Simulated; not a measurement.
# Relaxation around a Li interstitial in Al₂O₃

A Li interstitial in Al₂O₃, a crystal with space group R3̄c: charge state +1, in a supercell of 81 atoms. The atoms were relaxed with PBEsol.

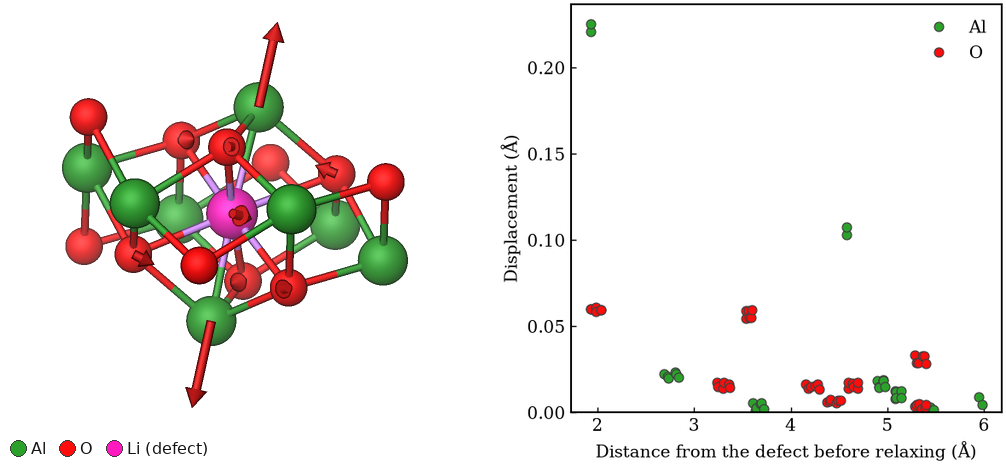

Left: the surroundings of the defect before relaxing, with arrows 7 times as long as the displacements. Right: how far each other atom moves.

The nearest neighbours of the Li atom are two Al and six O. Some of them move toward it and others away: Al from 1.93 Å to 2.15 Å; O from 1.93–2.04 Å to 1.94 Å. The largest displacement of another atom is 0.23 Å; beyond 4.8 Å, half the shortest distance between a defect and its periodic image, no atom moves by more than 0.04 Å.

Cost of the run (relaxation of atoms, PBEsol, LiAl32O48, 81 atoms, charge +1, k-mesh 1×1×1, cutoff 420 eV): 43 s of wall time on 4 threads of Arm Neoverse V1, shared host.
